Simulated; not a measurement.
## Atomic calculation for Se²⁺

System: the selenium ion Se²⁺ in the configuration [Ar] 3d10 4s1 4p3 (4p1/2: 2, 4p3/2: 1).
Method: Dirac Kohn-Sham, PBE, spin-unpolarised, spherical densities, finite nucleus (the in-house radial solver).

## Input file
```
Z 34
configuration [Ar] 3d10 4s1 4p2 4p1
relativity Dirac
functional pbe,pbe
spin unpolarised
j_filling energy
nucleus finite rms 4.14 fm
c 137.035999084
```

Energies in input and log are in hartree, lengths in bohr (the nuclear radius in fm).

## Log
```
1s1/2   1   2.0000        -460.29976624
2s1/2   1   2.0000         -59.92985431
2p1/2   1   2.0000         -53.85528768
2p3/2   1   4.0000         -52.32046708
3s1/2   1   2.0000          -8.73310923
3p1/2   1   2.0000          -6.65512925
3p3/2   1   4.0000          -6.43910982
3d3/2   1   4.0000          -2.85738269
3d5/2   1   6.0000          -2.82435231
4s1/2   1   1.0000          -1.41082406
4p1/2   1   2.0000          -0.97232354
4p3/2   1   1.0000          -0.95295594
Etot -2428.5166662466772
Ekin 2486.764500114985
Encl -5836.184574837187
Eh 1008.1110959280102
Exc -87.20768745248557
err 1.0971046164232985e-09
it 16
```

## Slater integrals of the outer shells (hartree)

| integral | value |
| --- | --- |
| F0(4p3/2,4p3/2) | 0.4552 |
| F2(4p3/2,4p3/2) | 0.2405 |
| F0(4p3/2,4p1/2) | 0.4586 |
| F2(4p3/2,4p1/2) | 0.2422 |
| G0(4p3/2,4p1/2) | 0.4582 |
| G2(4p3/2,4p1/2) | 0.2421 |
| F0(4p3/2,4s1/2) | 0.4897 |
| G1(4p3/2,4s1/2) | 0.3258 |
| F0(4p3/2,3d5/2) | 0.5896 |
| F2(4p3/2,3d5/2) | 0.1243 |
| G1(4p3/2,3d5/2) | 0.0433 |
| G3(4p3/2,3d5/2) | 0.0394 |
| F0(4p1/2,4p1/2) | 0.4622 |
| F2(4p1/2,4p1/2) | 0.2440 |

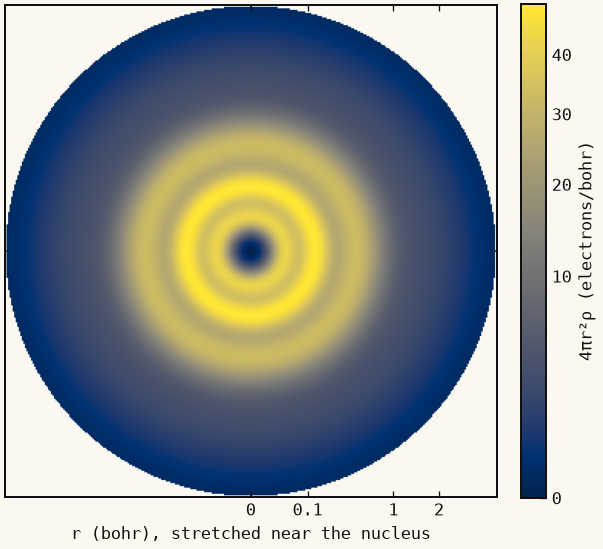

Fig. 1: The radial density 4πr²ρ as a disc about the nucleus, with the radius drawn as r to the power 0.4. There are 3 maxima, at r = 0.0309, 0.139 and 0.469 bohr, parted by minima at 0.0645 and 0.297 bohr, inside which lie 2.1 and 11.0 electrons. The configuration has 4 principal shells, so not every shell has a maximum of its own.

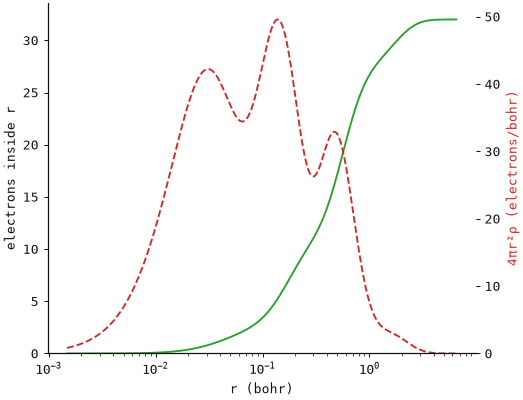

Fig. 2: The number of electrons inside radius r (solid) and the radial density 4πr²ρ (dashed). The count levels off at 32 electrons. Half of them lie within 0.465 bohr, 90 % within 1.44 bohr and 99 % within 2.95 bohr. The radial density has minima at 0.0645 and 0.297 bohr, where the count stands at 2.1 and 11.0; these part the shells that the density resolves.

## Results in brief

```
                       quantity                      value
                        outcome                  converged
                   total energy         −2428.5167 hartree
                 kinetic energy          2486.7645 hartree
        electron–nucleus energy         −5836.1846 hartree
                 Hartree energy          1008.1111 hartree
    exchange–correlation energy         −87.207687 hartree
radius at density 0.001 e/bohr³                  3.65 bohr
                 SCF iterations                         16
                       hardware  1 CPU thread, shared host
```

Time and hardware: the run behind this took 0.12 s of wall time on one thread (processor not recorded).
